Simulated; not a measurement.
## Charge state 0 of Li_Na in Na2WO4 (Fd-3m)

Wanted: the geometry of Li_Na at charge 0 in Na2WO4 (Fd-3m), and the states that it brings. We take a cell of 56 host atoms with 1 Na taken out and 1 Li put in.

Main program and level: unnamed code; plane-wave PAW DFT, PBEsol; relaxation and single points of a defect supercell.

## 1. The structure

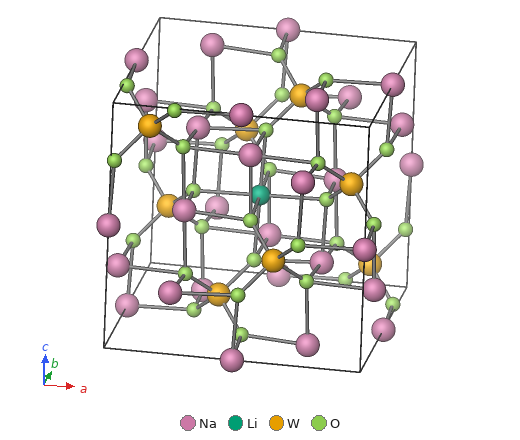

The starting structure, seen slightly off an axis (sodium pink, lithium teal, tungsten orange, oxygen green). Some periodic images of atoms are drawn too.

The cell holds 56 atoms: 15 Na, 1 Li, 8 W and 32 O. Cell: a = 9.109 Å, b = 9.109 Å, c = 9.109 Å, α = 90.0°, β = 90.0°, γ = 90.0°. It derives from Na2WO4 (space group Fd-3m). Nearest the centre at fractional (0.875, 0.375, 0.625): Li11 at 0.00 Å, O47 at 2.39 Å, O39 at 2.39 Å, O28 at 2.39 Å, O43 at 2.39 Å, O55 at 2.39 Å, O29 at 2.39 Å, Na3 at 3.22 Å.

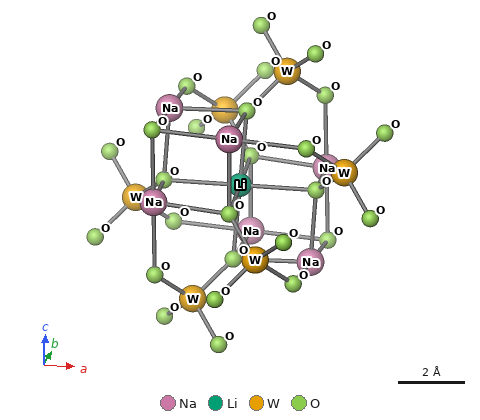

The atoms within 5 Å of the centre.

Screening for the image-charge correction: ε∞ = 2.87, ε0 = 6.09, from a response run on this crystal (DFPT, PBEsol) at that run's own cell.

The cell's shortest repeat is 9.1 Å.

## 2. Relaxing the atoms, PBEsol

Random displacements of about 0.05 Å break the site symmetry at the start, so that the relaxation can reach a distorted minimum if there is one. Forces are taken at one point at (¼, ¼, ¼).

q0.relax/input.yaml reads:

```yaml
crystal:
  lattice:
    - [9.1091061, 0.0, 0.0]
    - [0.0, 9.1091061, 0.0]
    - [0.0, 0.0, 9.1091061]
  atoms:
    - { symbol: Na, position: [0.125, 0.375, 0.375] }
    - { symbol: Na, position: [0.125, 0.875, 0.875] }
    - { symbol: Na, position: [0.625, 0.375, 0.875] }
    - { symbol: Na, position: [0.625, 0.875, 0.375] }
    - { symbol: Na, position: [0.375, 0.125, 0.375] }
    - { symbol: Na, position: [0.375, 0.625, 0.875] }
    - { symbol: Na, position: [0.875, 0.125, 0.875] }
    - { symbol: Na, position: [0.875, 0.625, 0.375] }
    - { symbol: Na, position: [0.375, 0.375, 0.125] }
    - { symbol: Na, position: [0.375, 0.875, 0.625] }
    - { symbol: Na, position: [0.875, 0.375, 0.625] }
    - { symbol: Na, position: [0.875, 0.875, 0.125] }
    - { symbol: Na, position: [0.125, 0.125, 0.125] }
    - { symbol: Na, position: [0.125, 0.625, 0.625] }
    - { symbol: Na, position: [0.625, 0.125, 0.625] }
    - { symbol: Na, position: [0.625, 0.625, 0.125] }
    - { symbol: W, position: [0.25, 0.25, 0.75] }
    - { symbol: W, position: [0.25, 0.75, 0.25] }
    - { symbol: W, position: [0.75, 0.25, 0.25] }
    - { symbol: W, position: [0.75, 0.75, 0.75] }
    - { symbol: W, position: [0.0, 0.0, 0.5] }
    - { symbol: W, position: [0.0, 0.5, 0.0] }
    - { symbol: W, position: [0.5, 0.0, 0.0] }
    - { symbol: W, position: [0.5, 0.5, 0.5] }
    - { symbol: O, position: [0.36328797, 0.13671203, 0.63671203] }
    - { symbol: O, position: [0.36328797, 0.63671203, 0.13671203] }
    - { symbol: O, position: [0.86328797, 0.13671203, 0.13671203] }
    - { symbol: O, position: [0.86328797, 0.63671203, 0.63671203] }
    - { symbol: O, position: [0.13671203, 0.36328797, 0.63671203] }
    - { symbol: O, position: [0.13671203, 0.86328797, 0.13671203] }
    - { symbol: O, position: [0.63671203, 0.36328797, 0.13671203] }
    - { symbol: O, position: [0.63671203, 0.86328797, 0.63671203] }
    - { symbol: O, position: [0.13671203, 0.13671203, 0.86328797] }
    - { symbol: O, position: [0.13671203, 0.63671203, 0.36328797] }
    - { symbol: O, position: [0.63671203, 0.13671203, 0.36328797] }
    - { symbol: O, position: [0.63671203, 0.63671203, 0.86328797] }
    - { symbol: O, position: [0.36328797, 0.36328797, 0.86328797] }
    - { symbol: O, position: [0.36328797, 0.86328797, 0.36328797] }
    - { symbol: O, position: [0.86328797, 0.36328797, 0.36328797] }
    - { symbol: O, position: [0.86328797, 0.86328797, 0.86328797] }
    - { symbol: O, position: [0.38671203, 0.11328797, 0.11328797] }
    - { symbol: O, position: [0.38671203, 0.61328797, 0.61328797] }
    - { symbol: O, position: [0.88671203, 0.11328797, 0.61328797] }
    - { symbol: O, position: [0.88671203, 0.61328797, 0.11328797] }
    - { symbol: O, position: [0.11328797, 0.38671203, 0.11328797] }
    - { symbol: O, position: [0.11328797, 0.88671203, 0.61328797] }
    - { symbol: O, position: [0.61328797, 0.38671203, 0.61328797] }
    - { symbol: O, position: [0.61328797, 0.88671203, 0.11328797] }
    - { symbol: O, position: [0.11328797, 0.11328797, 0.38671203] }
    - { symbol: O, position: [0.11328797, 0.61328797, 0.88671203] }
    - { symbol: O, position: [0.61328797, 0.11328797, 0.88671203] }
    - { symbol: O, position: [0.61328797, 0.61328797, 0.38671203] }
    - { symbol: O, position: [0.38671203, 0.38671203, 0.38671203] }
    - { symbol: O, position: [0.38671203, 0.88671203, 0.88671203] }
    - { symbol: O, position: [0.88671203, 0.38671203, 0.88671203] }
    - { symbol: O, position: [0.88671203, 0.88671203, 0.38671203] }
  supercell: [1, 1, 1]
  defects: [{ substitution: { at: 10, symbol: Li } }]
basis:
  ecutwfc: 420
  xc_grid: 2
hamiltonian:
  xc: pbesol
kpoints:
  mp_grid: { grid: [1, 1, 1], shift: [0.25, 0.25, 0.25] }
scf:
  occupations: { method: fixed }
  max_iter: 100
output:
  forces: true
  charged_corrections: { epsilon: 2.87, static_epsilon: 6.09 }
relax:
  f_tol: 0.02
  max_steps: 80
  random_displacement: { amplitude: 0.05, seed: 4224 }
checkpoint:
  write: "../q0.relax.run"
  compress: false
  write_wavefunctions: true
  write_every: 100000
```

Command:

```sh
$ dft run input.yaml --threads 4 --pin off --max-ram 7536MiB --backend cpu --events-out ev --progress --plain --runs-dir out
```

Numbers of over 12 decimals in the logs are rounded to 6 here.

The log of the run:

```text
[... repeated set-up lines and file paths are left out, and long positions are rounded to six places ...]
Engine: dft, aarch64-unknown-linux-gnu
Pseudopotentials: kind: paw
Pseudopotential: Na, paw, valence charge 9, recommended cutoff 420 eV (normal), Na.paw
Pseudopotential: Li, paw, valence charge 3, recommended cutoff 420 eV (normal), Li.paw
Pseudopotential: W, paw, valence charge 14, recommended cutoff 420 eV (normal), W.paw
Pseudopotential: O, paw, valence charge 6, recommended cutoff 420 eV (normal), O.paw
Functional definition: PBEsol
  exchange = pbesol_x
  correlation = pbesol_c
Crystal: 56 atoms, lattice volume = 755.835 Å³
Basis set: ecut = 420 eV, 14771 PW (Γ), exchange–correlation on 128×128×128 points (8 copies of the dense FFT grid, shifted against one another)
Bands: 277, of which v1, the nominal top of the filled ones, is band 221 counted from 1 (220 counted from 0)
Symmetry: 1 space group operations
k-points: 1
Non-local potential: Na, projectors of the file, l = 0: 3, l = 1: 2, l = 2: 1
Non-local potential: Li, projectors of the file, l = 0: 3, l = 1: 2, l = 2: 1
Non-local potential: W, projectors of the file, l = 0: 3, l = 1: 2, l = 2: 2, l = 3: 1
Non-local potential: O, projectors of the file, l = 0: 2, l = 1: 2, l = 2: 1
PAW form: soft (Blöchl's): semilocal exchange-correlation on the pseudo side does not see the compensation charge
PAW frozen core: Na, regenerated for the run's functional, and the local potential with it (the file was generated under x = pbe(κ = 0.804, μ = 0.219515), c = pbe(β = 0.066725))
PAW frozen core: W, regenerated for the run's functional, and the local potential with it (the file was generated under x = pbe(κ = 0.804, μ = 0.219515), c = pbe(β = 0.066725))
PAW frozen core: O, regenerated for the run's functional, and the local potential with it (the file was generated under x = pbe(κ = 0.804, μ = 0.219515), c = pbe(β = 0.066725))
PAW one-centre angular grid: Na, 110 points (default); XC on 64 Gauss nodes
PAW one-centre angular grid: Li, 110 points (default); XC on 64 Gauss nodes
PAW one-centre angular grid: W, 590 points (default); XC on 64 Gauss nodes
PAW one-centre angular grid: O, 110 points (default); XC on 64 Gauss nodes
Initial density: superposition of atomic densities (neutral atoms: chi_scale 0, normalization atom), corrected by the library's trained network
Initial wavefunctions: pseudopotential atomic-orbital guess
Functional: x = pbesol(κ = 0.804, μ = 0.123457), c = pbesol(β = 0.046)
SCF iter   1: F=—  HF=-122379.585570 eV  |F-HF|=—  |Δ(HF+E_count)|=         —  Δρ=1.48e-2  dr2=1.74e0  ethr=1.77e-3  ⟨swp⟩=5.0  Hψ=796  notcnv=0  defer=53
preconditioner: auto → Resta (q_TF=auto, 2.495 Å⁻¹)  ε∞=3.5  [insulator: Δε(μ)=4.776 eV  Ē_g=16.011 eV  n_scr=202 (ndim 8)  ℏωp=25.1 eV  f_vac=0.049  ε∞_Penn≈3.5]
SCF iter   2: F=—  HF=-122379.296355 eV  |F-HF|=—  |Δ(HF+E_count)|=   2.89e-1  Δρ=6.54e-3  dr2=3.45e-1  ethr=3.94e-4  ⟨swp⟩=2.0  Hψ=428  notcnv=0  defer=50
SCF iter   3: F=—  HF=-122379.227893 eV  |F-HF|=—  |Δ(HF+E_count)|=   6.85e-2  Δρ=1.03e-3  dr2=8.10e-3  ethr=7.80e-5  ⟨swp⟩=2.0  Hψ=337  notcnv=0  defer=54
SCF iter   4: F=—  HF=-122379.235179 eV  |F-HF|=—  |Δ(HF+E_count)|=   7.29e-3  Δρ=5.29e-4  dr2=2.34e-3  ethr=1.83e-6  ⟨swp⟩=2.0  Hψ=498  notcnv=0  defer=54
SCF iter   5: F=—  HF=-122379.234969 eV  |F-HF|=—  |Δ(HF+E_count)|=   2.10e-4  Δρ=1.90e-4  dr2=3.85e-4  ethr=5.30e-7  ⟨swp⟩=2.0  Hψ=364  notcnv=0  defer=54
SCF iter   6: F=—  HF=-122379.235002 eV  |F-HF|=—  |Δ(HF+E_count)|=   3.31e-5  Δρ=7.45e-5  dr2=4.67e-5  ethr=8.72e-8  ⟨swp⟩=2.0  Hψ=335  notcnv=0  defer=54
SCF iter   7: F=—  HF=-122379.235006 eV  |F-HF|=—  |Δ(HF+E_count)|=   3.78e-6  Δρ=4.08e-5  dr2=1.21e-5  ethr=2.26e-9  ⟨swp⟩=4.0  Hψ=849  notcnv=0
SCF iter   8: F=-122379.235007 eV  HF=-122379.235007 eV  |F-HF|=7.20e-8  |Δ(HF+E_count)|=   1.05e-6  Δρ=1.26e-5  dr2=1.33e-6  ethr=2.26e-9  ⟨swp⟩=4.0  Hψ=676  notcnv=0
SCF 1 converged in 8 iterations: F = -122379.235007 eV  dr2 = 1.33e-6
  greatest PAW one-centre occupation: 1.000 electrons in one spin orbital (limit 2), on the W atom at site 23 (counted from 0), in its partial waves of l = 0
relax step   1: F+E_penalty+E_count = -122379.23500696 eV  Δ(F+E_penalty+E_count) = +0.000e0 eV  max|allowed force component| = 3.702e0 eV/Å  Δτ_max = 0.0000 Å  (8 SCF iters, dr2 threshold 1.00e-5 eV, accepted)
[... the SCF cycles and remarks between the steps are left out from here to the last step ...]
relax step   2: F+E_penalty+E_count = -122380.31928159 eV  Δ(F+E_penalty+E_count) = -1.084e0 eV  max|allowed force component| = 4.645e-1 eV/Å  Δτ_max = 0.1039 Å  (7 SCF iters, dr2 threshold 1.00e-4 eV, accepted)
relax step   3: F+E_penalty+E_count = -122380.41243053 eV  Δ(F+E_penalty+E_count) = -9.315e-2 eV  max|allowed force component| = 3.365e-2 eV/Å  Δτ_max = 0.0571 Å  (7 SCF iters, dr2 threshold 1.35e-5 eV, accepted)
relax step   4: F+E_penalty+E_count = -122380.41371139 eV  Δ(F+E_penalty+E_count) = -1.281e-3 eV  max|allowed force component| = 3.414e-2 eV/Å  Δτ_max = 0.0101 Å  (8 SCF iters, accepted)
relax step   5: F+E_penalty+E_count = -122380.41391473 eV  Δ(F+E_penalty+E_count) = -2.033e-4 eV  max|allowed force component| = 9.106e-3 eV/Å  Δτ_max = 0.0036 Å  (7 SCF iters, accepted)
relax step   6: F+E_penalty+E_count = -122380.41396137 eV  Δ(F+E_penalty+E_count) = -4.664e-5 eV  max|allowed force component| = 4.524e-3 eV/Å  Δτ_max = 0.0020 Å  (5 SCF iters, accepted)
relax step   7: F+E_penalty+E_count = -122380.41398214 eV  Δ(F+E_penalty+E_count) = -2.076e-5 eV  max|allowed force component| = 2.352e-3 eV/Å  Δτ_max = 0.0023 Å  (5 SCF iters, accepted)
relax step   8: F+E_penalty+E_count = -122380.41399576 eV  Δ(F+E_penalty+E_count) = -1.362e-5 eV  max|allowed force component| = 2.967e-3 eV/Å  Δτ_max = 0.0036 Å  (5 SCF iters, accepted)
relax step   9: F+E_penalty+E_count = -122380.41403425 eV  Δ(F+E_penalty+E_count) = -3.849e-5 eV  max|allowed force component| = 6.613e-3 eV/Å  Δτ_max = 0.0129 Å  (7 SCF iters, accepted)
relax step  10: F+E_penalty+E_count = -122380.41420869 eV  Δ(F+E_penalty+E_count) = -1.744e-4 eV  max|allowed force component| = 2.672e-2 eV/Å  Δτ_max = 0.0682 Å  (8 SCF iters, accepted)
relax step  11: F+E_penalty+E_count = -122380.41422912 eV  Δ(F+E_penalty+E_count) = -2.042e-5 eV  max|allowed force component| = 4.097e-2 eV/Å  Δτ_max = 0.0739 Å  (7 SCF iters, dr2 threshold 7.14e-7 eV, accepted)
relax step  12: F+E_penalty+E_count = -122380.41462744 eV  Δ(F+E_penalty+E_count) = -3.983e-4 eV  max|allowed force component| = 2.519e-2 eV/Å  Δτ_max = 0.0255 Å  (6 SCF iters, dr2 threshold 1.68e-6 eV, accepted)
SCF iter   1: F=—  HF=-122380.405813 eV  |F-HF|=—  |Δ(HF+E_count)|=         —  Δρ=5.26e-4  dr2=1.29e-3  ethr=2.32e-6  ⟨swp⟩=4.0  Hψ=502  notcnv=0  defer=54
SCF iter   2: F=—  HF=-122380.405590 eV  |F-HF|=—  |Δ(HF+E_count)|=   2.23e-4  Δρ=2.89e-4  dr2=3.62e-4  ethr=2.93e-7  ⟨swp⟩=2.0  Hψ=342  notcnv=0  defer=43
SCF iter   3: F=—  HF=-122380.405542 eV  |F-HF|=—  |Δ(HF+E_count)|=   4.86e-5  Δρ=1.48e-4  dr2=1.34e-4  ethr=8.18e-8  ⟨swp⟩=2.0  Hψ=365  notcnv=0  defer=39
SCF iter   4: F=—  HF=-122380.405519 eV  |F-HF|=—  |Δ(HF+E_count)|=   2.23e-5  Δρ=1.93e-5  dr2=2.01e-6  ethr=3.02e-8  ⟨swp⟩=2.0  Hψ=436  notcnv=0  defer=39
SCF iter   5: F=—  HF=-122380.415013 eV  |F-HF|=—  |Δ(HF+E_count)|=   9.49e-3  Δρ=2.41e-5  dr2=3.98e-6  ethr=4.54e-10  ⟨swp⟩=3.0  Hψ=499  notcnv=0  defer=39
SCF iter   6: F=—  HF=-122380.415013 eV  |F-HF|=—  |Δ(HF+E_count)|=   1.46e-7  Δρ=1.18e-5  dr2=1.02e-6  ethr=4.54e-10  ⟨swp⟩=2.0  Hψ=334  notcnv=0  defer=39
SCF iter   7: F=—  HF=-122380.415014 eV  |F-HF|=—  |Δ(HF+E_count)|=   7.18e-7  Δρ=1.05e-5  dr2=8.28e-7  ethr=2.32e-10  ⟨swp⟩=2.0  Hψ=411  notcnv=0  defer=39
SCF iter   8: F=-122380.415013 eV  HF=-122380.415014 eV  |F-HF|=1.72e-8  |Δ(HF+E_count)|=   1.18e-7  Δρ=1.84e-6  dr2=4.01e-8  ethr=2.26e-11  ⟨swp⟩=3.0  Hψ=898  notcnv=0
SCF 13 converged in 8 iterations: F = -122380.415013 eV  dr2 = 4.01e-8
relax step  13: F+E_penalty+E_count = -122380.41501349 eV  Δ(F+E_penalty+E_count) = -3.861e-4 eV  max|allowed force component| = 6.478e-3 eV/Å  Δτ_max = 0.0128 Å  (8 SCF iters, accepted)
NSCF: frozen V_eff on 1 k-points
the band table was solved once a step of the walk had ended and its energy, with any forces and stress, was formed, with the checks that follow a solve (1102 applications of the Hamiltonian). They found nothing against the state; [...]
SCF converged after 8 iterations
Free energy (F): -122380.415013 eV
Harris-Foulkes:  -122380.415014 eV  (|F-HF|=1.72e-8)
Internal energy: -122380.415013 eV  (E = F + TS)
E sigma→0 (E₀):  -122380.415013 eV
Fermi energy:    4.243355 eV
--- Per-component energies (eV) ---
  E_band       = -5742.751877
  E_kinetic    = 10990.100202
  E_local      = -39479.629631  (includes V_loc(G=0)·N_el)
  E_nonlocal   = 3271.434810
  E_hartree    = 13924.858881
  E_xc         = -5021.097338
  E_vxc        = -5631.901765  (∫ρ·V_xc dr)
  E_paw        = -76176.944937  (= ΣΔE_a)
  E_vpaw       = -2742.555919  (= ΣTr[D̂ρ^β])
  E_aug_tail   = 0.078983  (compensation charges beyond the density's cutoff)
  E_ewald      = -29892.939941
  E_core_change = 3.723957  (= ΣΔE_core)
  E_smearing   = -0.000000  (= −TS)
  E_closure    = -0.000000  (closes the sum)
  Σ components = -122380.415013   (vs F -122380.415013, Δ=0.00e0)
--- Forces (eV/Å), atoms counted from 1 ---
  atom   1  Na    -0.00120175     0.00070664    -0.00044333
  atom   2  Na     0.00145098    -0.00013892     0.00178066
  atom   3  Na     0.00062295    -0.00000043     0.00084810
  [... 3 atoms left out ...]
  atom   7  Na     0.00089392    -0.00131024     0.00016435
  [... 3 atoms left out ...]
  atom  11  Li    -0.00109754    -0.00341645    -0.00305119
  [... 3 atoms left out ...]
  atom  15  Na     0.00011427    -0.00064867    -0.00036118
  [... 12 atoms left out ...]
  atom  28  O      0.00380450    -0.00116866    -0.00030935
  atom  29  O      0.00510170    -0.00053182     0.00173725
  [... 9 atoms left out ...]
  atom  39  O     -0.00077527    -0.00220571    -0.00430647
  [... 3 atoms left out ...]
  atom  43  O     -0.00375968     0.00647873     0.00282781
  [... 3 atoms left out ...]
  atom  47  O     -0.00315443     0.00135210    -0.00091383
  [... 7 atoms left out ...]
  atom  55  O      0.00029510     0.00382880     0.00461707
  [... 1 atom left out ...]
  max |Σ_I F_I| component: 1.24e-4 eV/Å
--- Band table (eV) ---
  k-point 0: bands = ["-68.6106", "-68.6050", "-68.5849", "-68.5847", [... 269 left out ...] "14.3493", "14.3649", "14.4326", "14.6149"]
--- Relaxed structure (13 steps of the walk, 13 accepted, 0 SCFs on fresh bases) ---
  F+E_penalty+E_count = -122380.41501349 eV   max|allowed force component| = 6.478e-3 eV/Å
  atoms:
    - { symbol: Na, position: [0.124240, 0.375361, 0.374570] }
    - { symbol: Na, position: [0.124017, 0.874849, 0.874285] }
    - { symbol: Na, position: [0.627271, 0.376265, 0.870727] }
    [... 3 atoms left out ...]
    - { symbol: Na, position: [0.874378, 0.127625, 0.871970] }
    [... 3 atoms left out ...]
    - { symbol: Li, position: [0.871123, 0.362358, 0.608527] }
    [... 3 atoms left out ...]
    - { symbol: Na, position: [0.623810, 0.125379, 0.624190] }
    [... 12 atoms left out ...]
    - { symbol: O, position: [0.860241, 0.629831, 0.635948] }
    - { symbol: O, position: [0.125625, 0.360564, 0.635360] }
    [... 9 atoms left out ...]
    - { symbol: O, position: [0.861584, 0.361326, 0.373328] }
    [... 3 atoms left out ...]
    - { symbol: O, position: [0.886172, 0.124652, 0.609499] }
    [... 3 atoms left out ...]
    - { symbol: O, position: [0.623665, 0.386660, 0.609170] }
    [... 7 atoms left out ...]
    - { symbol: O, position: [0.887542, 0.387667, 0.879185] }
    [... 1 atom left out ...]
```

Elapsed: 1.9 min, on 4 threads of Arm Neoverse V1, shared host; peak memory 1.5 GiB.

The steps of the relaxation:

| step | energy less that of the first step (eV) | largest force component (eV/Å) |
| --- | --- | --- |
| 1 | 0.0000 | 3.7021 |
| 2 | -1.0843 | 0.4645 |
| 3 | -1.1774 | 0.0336 |
| 4 | -1.1787 | 0.0341 |
| 5 | -1.1789 | 0.0091 |
| 6 | -1.1790 | 0.0045 |
| 7 | -1.1790 | 0.0024 |
| 8 | -1.1790 | 0.0030 |
| 9 | -1.1790 | 0.0066 |
| 10 | -1.1792 | 0.0267 |
| 11 | -1.1792 | 0.0410 |
| 12 | -1.1796 | 0.0252 |
| 13 | -1.1800 | 0.0065 |

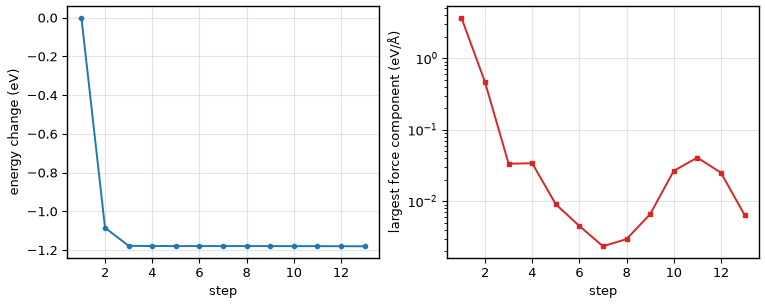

Energy and largest force along the relaxation.

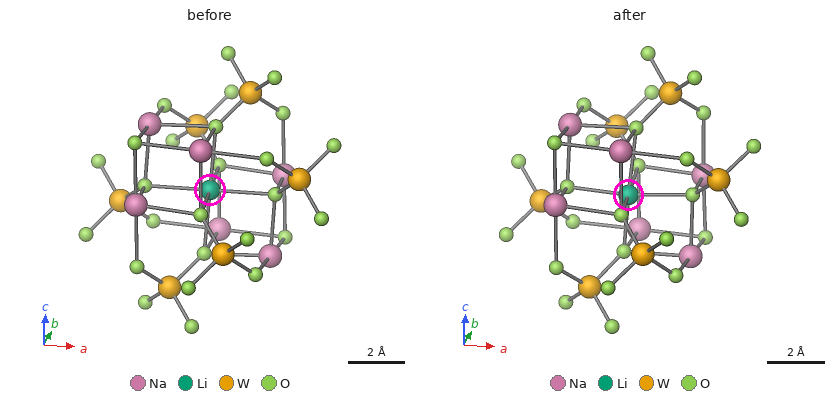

Before and after: the atoms that start within 5 Å of the centre. Li11, which moves most, is ringed if it is among them.

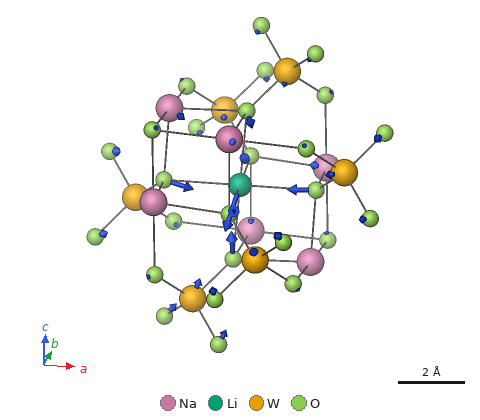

Displacements in the relaxation from the typed sites near the centre, exaggerated, the mean shift taken out; the longest in the cell stands for 0.18 Å.

The atoms that moved most (Å, from the sites as typed, ahead of the random displacement, the mean shift of all atoms taken out):

| atom | dx | dy | dz | length |
| --- | --- | --- | --- | --- |
| Li11 | -0.027 | -0.114 | -0.137 | 0.180 |
| O43 | 0.003 | 0.104 | -0.021 | 0.107 |
| O39 | -0.007 | -0.017 | 0.105 | 0.106 |
| O47 | 0.103 | 0.000 | -0.024 | 0.106 |
| O29 | -0.093 | -0.024 | 0.001 | 0.096 |
| O28 | -0.019 | -0.062 | 0.006 | 0.065 |
| O55 | 0.016 | 0.010 | -0.055 | 0.058 |
| O42 | 0.034 | -0.033 | 0.015 | 0.049 |

The largest force component ends at 0.0065 eV/Å, within the tolerance of 0.02 eV/Å. The energy fell by 1.18 eV, counted from the randomly displaced start.

Neighbours of Li11 at the end:

| atom | distance (Å) |
| --- | --- |
| O39 | 2.144 |
| O43 | 2.170 |
| O47 | 2.265 |
| O29 | 2.331 |
| O28 | 2.451 |
| O55 | 2.481 |
| Na15 | 3.123 |
| Na1 | 3.142 |
| Na8 | 3.190 |

[end of part 1 of 2]

[Logs are printed without paths, hosts, clocks, repeated set-up lines and the standing remarks that a program may print on its own settings, such as how far it seeks lower states.]

[Hosts, paths, dates, database ids (printed as entryN), source tags and the programs' standing remarks are cut or masked in the printed files.]

[A defect's name tells the site on which it was built; relaxed atoms can leave that site.]

[For some hosts the program warned that the k-mesh of the response run may be too coarse for force constants and the static dielectric constant; such warnings are not shown here.]
